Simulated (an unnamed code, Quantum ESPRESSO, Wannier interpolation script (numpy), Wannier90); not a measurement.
# Berry curvature and Hall response of MnSi, part 2 of 3

Wanted: a Wannier model of MnSi with spin–orbit coupling, checked against the run, and its Hall response.

Quantum ESPRESSO and Wannier90; PBE, plane waves, spinors with spin–orbit coupling; Wannier interpolation.

So far. Step 2 (The state with spin–orbit coupling): The largest moment ends at 1.1 μB, far under the largest typed one.

The database entry behind the starting cell differs from later determinations by our own check (0.1 to 0.3 % short, probably kX units), so it need not match the best structure at ambient conditions.

## 7. Check of the interpolation

Level of this step: PBE plane-wave DFT on spinors with spin-orbit coupling, PseudoDojo norm-conserving fully relativistic potentials; Wannier interpolation (Wannier90).

Before any sum the model is held against the path.

File w.win:

```
(the same file with)
geninterp = true
```

On the command line:

```bash
> OMP_NUM_THREADS=1 postw90.x w > geninterp.out
```

The log of the run:

```text
[excerpt: banners, tables of k-points and intermediate centres left out]
                                    SYSTEM
                                    ------
                              Lattice Vectors (Ang)
                    a_1     4.548000   0.000000   0.000000
                    a_2     0.000000   4.548000   0.000000
                    a_3     0.000000   0.000000   4.548000
                   Unit Cell Volume:      94.07221  (Ang^3)
                        Reciprocal-Space Vectors (Ang^-1)
                    b_1     1.381527   0.000000   0.000000
                    b_2     0.000000   1.381527   0.000000
                    b_3     0.000000   0.000000   1.381527
 *----------------------------------------------------------------------------*
 |   Site       Fractional Coordinate          Cartesian Coordinate (Ang)     |
 +----------------------------------------------------------------------------+
 | mn   1   0.13800   0.13800   0.13800   |    0.62762   0.62762   0.62762    |
 | mn   2   0.36200   0.86200   0.63800   |    1.64638   3.92038   2.90162    |
 | mn   3   0.63800   0.36200   0.86200   |    2.90162   1.64638   3.92038    |
 | mn   4   0.86200   0.63800   0.36200   |    3.92038   2.90162   1.64638    |
 | si   1   0.84600   0.84600   0.84600   |    3.84761   3.84761   3.84761    |
 | si   2   0.65400   0.15400   0.34600   |    2.97439   0.70039   1.57361    |
 | si   3   0.34600   0.65400   0.15400   |    1.57361   2.97439   0.70039    |
 | si   4   0.15400   0.34600   0.65400   |    0.70039   1.57361   2.97439    |
 *----------------------------------------------------------------------------*
 *-------------------------------- POSTW90 -----------------------------------*
 |  Number of Wannier Functions               :               104             |
[... cut ...]
 |  Global interpolation k-points defined     :                 F             |
 *----------------------------------------------------------------------------*
 *----------------------------------------------------------------------------*
 *------------------------Generic Band Interpolation--------------------------*
 |  Compute Properties at given k-points      :                 T             |
 |  Calculate band gradients                  :                 F             |
 |  Write data into a single file             :                 T             |
 *----------------------------------------------------------------------------*
 *---------------------------------- K-MESH ----------------------------------*
 +----------------------------------------------------------------------------+
 |                    Distance to Nearest-Neighbour Shells                    |
 |                    ------------------------------------                    |
 |          Shell             Distance (Ang^-1)          Multiplicity         |
 |          -----             -----------------          ------------         |
 +----------------------------------------------------------------------------+
 | The b-vectors are chosen automatically                                     |
 | The following shells are used:                       1                     |
 +----------------------------------------------------------------------------+
 |                        Shell   # Nearest-Neighbours                        |
 |                        -----   --------------------                        |
 |                          1               6                                 |
 +----------------------------------------------------------------------------+
 | Completeness relation is fully satisfied [Eq. (B1), PRB 56, 12847 (1997)]  |
 +----------------------------------------------------------------------------+
 |                  b_k Vectors (Ang^-1) and Weights (Ang^2)                  |
 |                  ----------------------------------------                  |
 |            No.         b_k(x)      b_k(y)      b_k(z)        w_b           |
 |            ---        --------------------------------     --------        |
 +----------------------------------------------------------------------------+
 |                           b_k Directions (Ang^-1)                          |
 |                           -----------------------                          |
 |            No.           x           y           z                         |
 |            ---        --------------------------------                     |
 +----------------------------------------------------------------------------+
 Reading restart information from file w.chk :
 written on   at 03:15:26 ... done
 *---------------------------------------------------------------------------*
 |                      Generic Band Interpolation routines                  |
 *---------------------------------------------------------------------------*
 |                                All done.                                  |
 *---------------------------------------------------------------------------*
 *===========================================================================*
 *===========================================================================*
 All done: postw90 exiting
[key lines of the parts left out:]
|  Fermi energy (eV)                         :             0.000             |
```

Wannier model against the run's bands. The electronic bands at the labelled points (eV, zero at the Fermi level; # counts the bands kept):

| point | #33 | #34 | #35 | #36 | #37 | #38 | #39 | #40 |
| --- | --- | --- | --- | --- | --- | --- | --- | --- |
| Γ | -0.53 | -0.50 | -0.50 | 0.54 | 0.55 | 0.56 | 0.62 | 0.63 |
| X | -0.45 | -0.43 | -0.32 | -0.29 | 0.06 | 0.07 | 0.55 | 0.57 |
| M | -0.63 | -0.61 | -0.52 | -0.50 | -0.31 | -0.28 | 0.54 | 0.55 |
| Γ | -0.53 | -0.50 | -0.50 | 0.54 | 0.55 | 0.56 | 0.62 | 0.63 |
| R | 0.02 | 0.02 | 0.04 | 0.04 | 0.17 | 0.17 | 0.21 | 0.21 |
| X | -0.45 | -0.43 | -0.32 | -0.29 | 0.06 | 0.07 | 0.55 | 0.57 |

The same for DFT:

| point | #33 | #34 | #35 | #36 | #37 | #38 | #39 | #40 |
| --- | --- | --- | --- | --- | --- | --- | --- | --- |
| Γ | -0.53 | -0.50 | -0.50 | 0.54 | 0.55 | 0.56 | 0.62 | 0.63 |
| X | -0.46 | -0.43 | -0.30 | -0.28 | 0.09 | 0.10 | 0.57 | 0.58 |
| M | -0.64 | -0.63 | -0.53 | -0.53 | -0.29 | -0.29 | 0.55 | 0.56 |
| Γ | -0.53 | -0.50 | -0.50 | 0.54 | 0.55 | 0.56 | 0.62 | 0.63 |
| R | 0.04 | 0.04 | 0.04 | 0.04 | 0.20 | 0.20 | 0.22 | 0.22 |
| X | -0.46 | -0.43 | -0.30 | -0.28 | 0.09 | 0.10 | 0.57 | 0.58 |

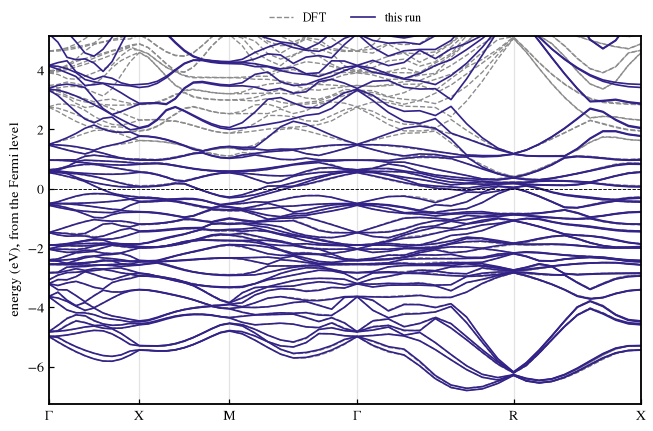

Electronic bands along the path; dashed: DFT.

This step gave:

| Item | Value |
| --- | --- |
| miss along the path near the Fermi energy, r.m.s. | 0.0141 eV |
| miss along the path near the Fermi energy, largest | 0.0844 eV |

## 8. Interpolation on dense meshes

The Berry curvature peaks sharply where spin–orbit coupling splits states near the Fermi energy, so the sum is repeated on finer meshes, and a temperature smooths the occupation step.

A script takes Wannier90's subspace and gauge as they are, with no iterations of its own, and reads the exact spin matrices. Pairs of states closer than 0.02 eV are damped in the spin and orbital sums (the key broadening serves the optics alone). Meshes are rounded to multiples of the Wannier mesh, and the results are averaged over the point group, which imposes its zeros and equalities. The key l_leaves_out drops the listed p shells from the orbital operator. Vectors are given as (σ_yz, σ_zx, σ_xy). The axis is that of the majority spin, which the programs print as a positive magnetization (up less down electrons); the magnetic moment of electrons points against their spin, so papers that count along it give the other sign.

File berry.in:

```
seed = w
model = wannier90
reduce_mesh = true
fermi_energy = 15.84414
temperature = 300
threads = 8
electrons = 44
moments = 0.763 0.763 0.001  0.763 0.763 -0.001  0.763 0.764 -0.001  0.763 0.764 0.001  -0.036 -0.036 -0.000  -0.036 -0.036 0.000  -0.036 -0.036 -0.000  -0.036 -0.036 0.000
meshes = 12 12 12  24 24 24  36 36 36
outer_window = 2.74 55.01
frozen_window = 2.74 17.84
l_leaves_out = 2 5 8 11  # p shells of the metals
broadening = 0.2
plane = -0.0 -0.5 -0.5  0 1 0  0 0 1
plane_points = 61
node_window = 0.2
node_mesh = 10
```

On the command line:

```bash
> python berry.py berry.in
```

The log of the run:

```text
Wannier interpolation of Berry-phase quantities

 bands 210, functions 104, k-points 27 (3 3 3), neighbours 6
 states in the outer window: 202 to 209; frozen: 54 to 55
 subspace: Omega_I = 69.5615 A^2 [...]; least singular value of the projections 2.74e-01; [...]; share on the trial orbitals 0.9453
 total spread 130.9508 A^2
   n      centre (A)                     spread (A^2)
   1    0.6210    0.6208    0.6208     2.0230
   2    0.6209    0.6208    0.6208     2.0229
   3    0.5529    0.6881    0.6843     1.9534
   4    0.5528    0.6873    0.6838     1.9533
   5    0.6830    0.5520    0.6868     1.9534
   6    0.6830    0.5519    0.6869     1.9532
[...]
sums are averaged over 2 operations of the point group (1 with time reversal)
 Fermi level of the model for 44 electrons at 300 K: 15.8111 eV (-33 meV from the typed one)
 model ready after 34 s

 anomalous Hall conductivity at the Fermi level (S/cm)
   mesh            T = 0: yz          zx          xy    |  T: yz          zx          xy       seconds   points summed
   12   12   12        -32.8        -5.0         0.0  |      -107.4       -61.4         0.0      10.3      1728
   24   24   24       -256.5      -177.6         0.0  |       -87.6      -114.3         0.0      48.8      8640
   36   36   36        -97.3      -107.2         0.0  |      -126.8      -131.3         0.0     150.3     27216
 mesh 12 12 12: spin Hall z:xy x:yz y:zx       8.6     -36.2     -21.2; orbital    1779.4    1903.5    1857.3; Nernst   0.011  -0.305   0.000
 mesh 24 24 24: spin Hall z:xy x:yz y:zx       6.9     -34.4     -31.9; orbital    1845.3    1842.2    1835.1; Nernst   0.350  -0.335   0.000
 mesh 36 36 36: spin Hall z:xy x:yz y:zx       7.6     -36.4     -34.0; orbital    1851.8    1844.3    1840.2; Nernst  -0.185  -0.456   0.000
 largest part removed by the averaging on the shifted mesh 12 12 12 (noise of model and mesh): ahc 62, shc 22, ohc 17

 at the Fermi level, T = 300 K: states below 44.001, density of states 3.837 /eV a cell
 anomalous Nernst conductivity yz zx xy (A/(m K)):    -0.185    -0.456     0.000
 plasma energies xx yy zz (eV):    2.265    2.265    2.269
 spin moment of the model (muB):    2.835    2.835    0.000
 orbital moment about the atoms (muB):   0.0869   0.0872   0.0000
 spin Hall conductivity ((hbar/e) S/cm); rows current, columns field
   x         0.0        0.0       26.4
             0.0        0.0      -36.4
           -45.9       50.1        0.0
   y         0.0        0.0       53.7
             0.0        0.0      -39.4
           -34.0       26.1        0.0
   z        -2.1        7.6        0.0
            25.6        2.5        0.0
             0.0        0.0        0.0
 orbital (atom-centred) Hall conductivity ((hbar/e) S/cm); rows current, columns field
   x         0.0        0.0       -3.0
             0.0        0.0     1844.3
            12.2    -1954.0        0.0
   y         0.0        0.0    -1953.5
             0.0        0.0        1.7
          1840.2      -12.8        0.0
   z         7.0     1851.8        0.0
         -1952.0       -2.7        0.0
             0.0        0.0        1.9
 Berry curvature dipole D_ab:  -0.0689   0.0025   0.0000   0.0090   0.0248   0.0000   0.0000   0.0000  -0.0075

[...]
curvature map on 61 x 61 points: largest |Omega| x y z (A^2)       16.7       80.5      151.1

 touching points of neighbouring bands within 0.2 eV: 40 found (87 s; the search isn't exhaustive)
    k (fractional)              lower band  E-EF (eV)  Chern number
   0.1860  -0.2755   0.3413       45       0.140 line or unresolved
  -0.3084   0.2693   0.2713       45       0.144 line or unresolved
  -0.2759   0.3450  -0.0005       45       0.135 line or unresolved
   0.1920  -0.2758  -0.3391       45       0.140 line or unresolved
   0.4978  -0.4828   0.4931       43       0.085 line or unresolved
  -0.3096   0.2689  -0.2714       45       0.144 line or unresolved
  -0.4914  -0.2922  -0.4969       43      -0.075 line or unresolved
  -0.2851  -0.2732  -0.2937       45       0.141 line or unresolved
  -0.2901  -0.3851  -0.0016       46       0.183 line or unresolved
  -0.0002  -0.2953   0.3065       45       0.119 line or unresolved
   0.4972   0.1482  -0.4149       45      -0.115 line or unresolved
   0.0896   0.4445   0.4939       45      -0.192 line or unresolved
  -0.3610   0.2737   0.1666       45       0.144 line or unresolved
  -0.1802  -0.3212   0.2901       45       0.133 line or unresolved
   0.1051   0.3992  -0.2897       46       0.185 line or unresolved
   0.3257   0.3656   0.4990       45       0.128 line or unresolved
  -0.2651   0.2348   0.0018       44       0.103 line or unresolved
   0.2388  -0.3593  -0.3665       44      -0.052       -1
  -0.2863  -0.2615   0.3015       45       0.141 line or unresolved
   0.0857  -0.2524   0.2485       44       0.109 line or unresolved
  -0.2279  -0.3614  -0.3696       44      -0.057       -1
   0.4956   0.2160   0.3936       45      -0.033 line or unresolved
  -0.3701   0.2418  -0.3586       44      -0.051       -1
  -0.2330   0.3635   0.3792       44      -0.060       -1
  -0.3569  -0.3672   0.2357       44      -0.049       -1
   0.3992   0.4069   0.4155       42      -0.092       +1
   0.0891  -0.2492  -0.2516       44       0.109 line or unresolved
  -0.4774  -0.3915  -0.4617       44       0.098       +1
   0.3227   0.3242   0.3251       44       0.020       +1
  -0.3862  -0.4748  -0.4634       44       0.094       +1
  -0.4632  -0.4680  -0.3891       44       0.094       +1
  -0.3566  -0.3667  -0.2347       44      -0.049       -1
   0.2370  -0.3595   0.3677       44      -0.054       -1
  -0.4635  -0.4686   0.3876       44       0.092       +1
  -0.3734  -0.2318  -0.3594       44      -0.055       -1
   0.3746  -0.2262  -0.3659       44      -0.065       -1
  -0.3646   0.3700   0.2288       44      -0.062       -1
   0.3983   0.4069  -0.4157       42      -0.092       +1
  -0.2274  -0.3607   0.3695       44      -0.057       -1
  -0.3632   0.3681  -0.2299       44      -0.060       -1

 done after 388 s
```

Elapsed: 6.5 min, on 8 threads; peak memory 1.3 GiB; 34 min of CPU time.

Counting electrons on the dense mesh moves the Fermi energy by -33 meV from the typed one; the mesh and smearing of the self-consistent run and the miss of the model all enter. All sums of the script use the moved value.

The model follows the run's bands within 1.5 eV of the Fermi energy to 14 meV r.m.s. and 84 meV at worst, inside the 50 and 400 meV that were set as limits.

On the meshes from coarse to fine the Hall conductivity along the spin axis at 300 K reads -119, -143 and -183 S/cm. The last step changes it by about 22 %, so the sum is not converged.

T = 300 K, mesh [36, 36, 36]. Anomalous Hall conductivity against shift of the Fermi energy, zero at the neutral filling:

| shift of the Fermi energy (eV) | yz (S/cm) | zx (S/cm) |
| --- | --- | --- |
| -1.4 | 257 | 267 |
| -1.2 | 228 | 223 |
| -1.0 | -27.8 | -89.4 |
| -0.8 | -88.6 | -102 |
| -0.6 | -118 | -164 |
| -0.4 | -233 | -197 |
| -0.2 | -156 | -177 |
| 0.0 | -127 | -131 |
| 0.2 | -60.7 | -4 |
| 0.4 | 23.3 | 24.4 |
| 0.6 | -37.0 | -17.0 |
| 0.8 | 31.3 | 31.7 |
| 1.0 | 3.6 | 19.7 |
| 1.2 | -15.5 | -39.8 |
| 1.4 | -21.1 | -20.2 |

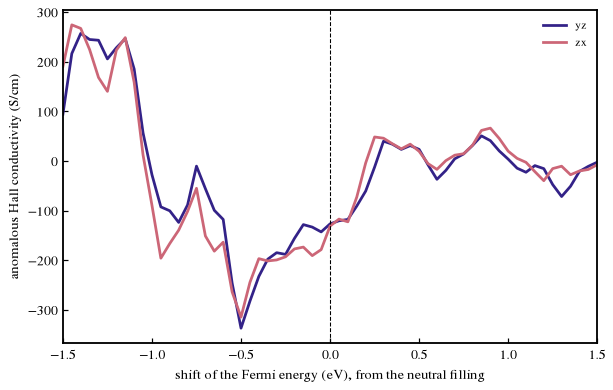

Anomalous Hall conductivity against shift of the Fermi energy.

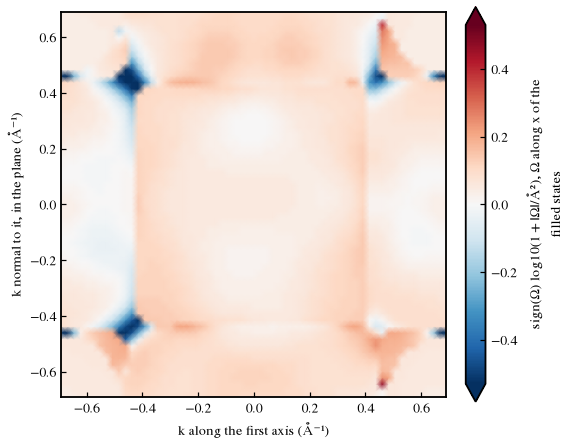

Sign(Ω) log10(1 + |Ω|/Å²), Ω along x of the filled states over k along [0.0, 1.0, 0.0] and k along [0.0, 0.0, 1.0].

Touching points found near the Fermi energy:

| k1 | k2 | k3 | lower band of the model | E - EF (eV) | Chern number (0: line or unresolved) |
| --- | --- | --- | --- | --- | --- |
| 0.186 | -0.2755 | 0.3413 | 45 | 0.14 | 0 |
| -0.3084 | 0.2693 | 0.2713 | 45 | 0.144 | 0 |
| -0.2759 | 0.345 | -5.00e-4 | 45 | 0.135 | 0 |
| 0.192 | -0.2758 | -0.3391 | 45 | 0.14 | 0 |
| 0.4978 | -0.4828 | 0.4931 | 43 | 0.085 | 0 |
| -0.3096 | 0.2689 | -0.2714 | 45 | 0.144 | 0 |
| -0.4914 | -0.2922 | -0.4969 | 43 | -0.075 | 0 |
| -0.2851 | -0.2732 | -0.2937 | 45 | 0.141 | 0 |
| -0.2901 | -0.3851 | -0.0016 | 46 | 0.183 | 0 |
| -2.00e-4 | -0.2953 | 0.3065 | 45 | 0.119 | 0 |
| 0.4972 | 0.1482 | -0.4149 | 45 | -0.115 | 0 |
| 0.0896 | 0.4445 | 0.4939 | 45 | -0.192 | 0 |
| -0.361 | 0.2737 | 0.1666 | 45 | 0.144 | 0 |
| -0.1802 | -0.3212 | 0.2901 | 45 | 0.133 | 0 |
| 0.1051 | 0.3992 | -0.2897 | 46 | 0.185 | 0 |
| 0.3257 | 0.3656 | 0.499 | 45 | 0.128 | 0 |
| -0.2651 | 0.2348 | 0.0018 | 44 | 0.103 | 0 |
| 0.2388 | -0.3593 | -0.3665 | 44 | -0.052 | -1 |
| -0.2863 | -0.2615 | 0.3015 | 45 | 0.141 | 0 |
| 0.0857 | -0.2524 | 0.2485 | 44 | 0.109 | 0 |
| -0.2279 | -0.3614 | -0.3696 | 44 | -0.057 | -1 |
| 0.4956 | 0.216 | 0.3936 | 45 | -0.033 | 0 |
| -0.3701 | 0.2418 | -0.3586 | 44 | -0.051 | -1 |
| -0.233 | 0.3635 | 0.3792 | 44 | -0.06 | -1 |
| -0.3569 | -0.3672 | 0.2357 | 44 | -0.049 | -1 |
| 0.3992 | 0.4069 | 0.4155 | 42 | -0.092 | 1 |
| 0.0891 | -0.2492 | -0.2516 | 44 | 0.109 | 0 |
| -0.4774 | -0.3915 | -0.4617 | 44 | 0.098 | 1 |
| 0.3227 | 0.3242 | 0.3251 | 44 | 0.02 | 1 |
| -0.3862 | -0.4748 | -0.4634 | 44 | 0.094 | 1 |
| -0.4632 | -0.468 | -0.3891 | 44 | 0.094 | 1 |
| -0.3566 | -0.3667 | -0.2347 | 44 | -0.049 | -1 |
| 0.237 | -0.3595 | 0.3677 | 44 | -0.054 | -1 |
| -0.4635 | -0.4686 | 0.3876 | 44 | 0.092 | 1 |
| -0.3734 | -0.2318 | -0.3594 | 44 | -0.055 | -1 |
| 0.3746 | -0.2262 | -0.3659 | 44 | -0.065 | -1 |
| -0.3646 | 0.37 | 0.2288 | 44 | -0.062 | -1 |
| 0.3983 | 0.4069 | -0.4157 | 42 | -0.092 | 1 |
| -0.2274 | -0.3607 | 0.3695 | 44 | -0.057 | -1 |
| -0.3632 | 0.3681 | -0.2299 | 44 | -0.06 | -1 |

Lorentzian half width 0.2 eV; sound only where both levels lie in the frozen window. Table of interband conductivity by photon energy:

| photon energy (eV) | Re xx = Re yy (S/cm) | Re zz (S/cm) | Re yz (S/cm) | Im yz (S/cm) | Re zx (S/cm) | Im zx (S/cm) |
| --- | --- | --- | --- | --- | --- | --- |
| 0.000 | 2116 | 2111 | -73 | 0 | -75 | 0 |
| 0.500 | 2364 | 2362 | -42 | -21 | -42 | -22 |
| 1.000 | 2948 | 2947 | -44 | -33 | -44 | -33 |
| 1.500 | 4027 | 4026 | -20 | -41 | -19 | -43 |
| 2.000 | 5110 | 5106 | -5 | -28 | -4 | -27 |
| 2.500 | 5431 | 5431 | -14 | -18 | -14 | -19 |
| 3.000 | 4876 | 4876 | -4 | -27 | -3 | -26 |
| 3.500 | 4421 | 4421 | 2 | -4 | 4 | -6 |
| 4.000 | 4648 | 4654 | -9 | -16 | -4 | -13 |
| 4.500 | 5324 | 5323 | -14 | -11 | -17 | -8 |
| 5.000 | 5964 | 5959 | -11 | -25 | -13 | -23 |
| 5.500 | 7222 | 7228 | 0 | -21 | -5 | -22 |
| 6.000 | 8083 | 8079 | -11 | -23 | -12 | -26 |

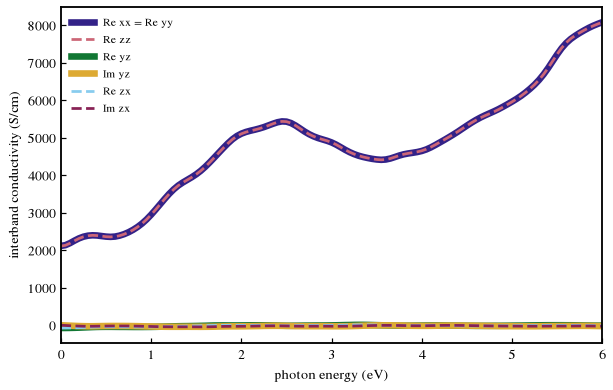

Interband conductivity, plotted against photon energy.

(Continued in part 3 of 3.)

[Logs and program files are shortened in this print: banners, set-up blocks, solver, clock and traceback lines can be left out without a mark of their own.]

[Logs are printed without paths, hosts, clocks, repeated set-up lines and the standing remarks that a program may print on its own settings, such as how far it seeks lower states.]

[Hosts, paths, dates, database ids (printed as entryN), source tags and the programs' standing remarks are cut or masked in the printed files.]

[Where a cell is said to come from a database of computed structures, the database is the Materials Project.]

[Lattice constants of own cells that a recipe calls measured were typed without a cited source.]

[This study's Quantum ESPRESSO runs used version 7.5.]
